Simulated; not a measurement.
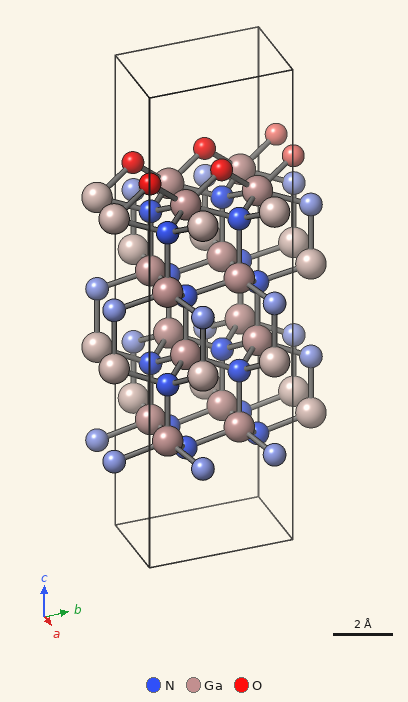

The starting structure (ball-and-stick view of the 2 × 2 repeat of the cell, with the vacuum cut short, seen slightly off an axis; neighbours outside the cell are drawn fainter). An atom can appear more than once, as a periodic image.

## Run report: Ga4N4O, geometry relaxation (part 1 of 4)

Ga4N4O (slab, 9 atoms in the cell), computed with DFT PBE, scalar-relativistic, plane waves, PAW, PAW set soft_1, spin-polarised.

The structure derives from an entry of the Crystallography Open Database. The input holds or restrains some coordinates. Forces given for the steps count only the free coordinates. Figures and captions count atoms from 1; the log counts them from 0 in places.

### Input file
```yaml
crystal:
  lattice:
    - [3.2186527295, 0.0, 0.0]
    - [-1.6093263648, 2.7874350297, 0.0]
    - [0.0, 0.0, 24.0281843518]
  atoms:
    - { symbol: "N", position: [0.3333333333, 0.6666666667, 0.1664711716] }
    - { symbol: Ga, position: [0.6666666667, 0.3333333333, 0.1933710436] }
    - { symbol: "N", position: [0.6666666667, 0.3333333333, 0.2755823724] }
    - { symbol: Ga, position: [0.3333333333, 0.6666666667, 0.3024822443] }
    - { symbol: "N", position: [0.3333333333, 0.6666666667, 0.3877397629] }
    - { symbol: Ga, position: [0.6666666667, 0.3333333333, 0.4109598618] }
    - { symbol: "N", position: [0.6666666667, 0.3333333333, 0.497742684] }
    - { symbol: Ga, position: [0.3333333333, 0.6666666667, 0.5213953817] }
    - { symbol: O, position: [0.3333333333, 1.1666666667, 0.5620770468], spin: 2.0 }
basis:
  ecutwfc: 420
kpoints:
  mp_grid: { grid: [9, 9, 1] }
hamiltonian:
  xc: pbe
  pseudopotentials: { kind: paw, paw: { folder: soft_1 } }
scf:
  occupations: { method: gaussian, width: 0.05 }
output:
  forces: true
  eigenvalues: true
  populations: true
magnetization:
  spin_polarized: true
relax:
  adjacent_minimum: "off"
  f_tol: 0.025
  max_steps: 16
  constraints: [{ sites: [0, 1, 2, 3, 4, 5, 6, 7] }, { sites: [8], fix: xy }]
efield:
  axis: 3
  dipole_correction: true
  ramp_width: 0.04
```

Run on 2 threads of Intel Xeon @ 2.50GHz (Skylake/Cascade Lake), 189 GiB of memory available, shared host.

Command:
```bash
dft run input.yaml --threads 2 --pin off --max-ram 6144MiB --backend cpu --events-out ev --progress --plain --runs-dir out
```

### The program's output
```
Engine: dft, x86_64-unknown-linux-gnu
Pseudopotentials: kind: paw
Pseudopotential: N, paw, valence charge 5, recommended cutoff 420 eV (normal), [file]
Pseudopotential: Ga, paw, valence charge 13, recommended cutoff 420 eV (normal), [file]
Pseudopotential: O, paw, valence charge 6, recommended cutoff 420 eV (normal), [file]
Functional definition: PBE
  parameter kappa = 0.804
  parameter beta = 0.06672455060314922
  exchange = pbe_x(kappa = kappa, mu = beta*pi^2/3)
  correlation = pbe_c(beta = beta)
Crystal: 9 atoms, lattice volume = 215.576 Å³
Basis set: ecut = 420 eV, 4317 PW (Γ), exchange–correlation on 48×48×324 points (8 copies of the dense FFT grid, shifted against one another)
Bands: 49, of which v1, the nominal top of the filled ones, is band 39 counted from 1 (38 counted from 0)
Symmetry: 2 space group operations
k-points: 25 of 81 (time reversal used)
Non-local potential: N, projectors of the file, l = 0: 2, l = 1: 2, l = 2: 1
Non-local potential: Ga, projectors of the file, l = 0: 2, l = 1: 2, l = 2: 3, l = 3: 1
Non-local potential: O, projectors of the file, l = 0: 2, l = 1: 2, l = 2: 1
PAW form: soft (Blöchl's): semilocal exchange-correlation on the pseudo side does not see the compensation charge
PAW one-centre angular grid: N, 110 points (default); XC on 64 Gauss nodes
PAW one-centre angular grid: Ga, 590 points (default); XC on 64 Gauss nodes
PAW one-centre angular grid: O, 110 points (default); XC on 64 Gauss nodes
Initial density: superposition of atomic densities (neutral atoms: chi_scale 0, normalization atom)
Starting moments: Σ|m| = 2 μB on 1 of 9 sites
Initial wavefunctions: pseudopotential atomic-orbital guess
Functional: x = pbe(κ = 0.804, μ = 0.2195149727645171), c = pbe(β = 0.06672455060314922)
```
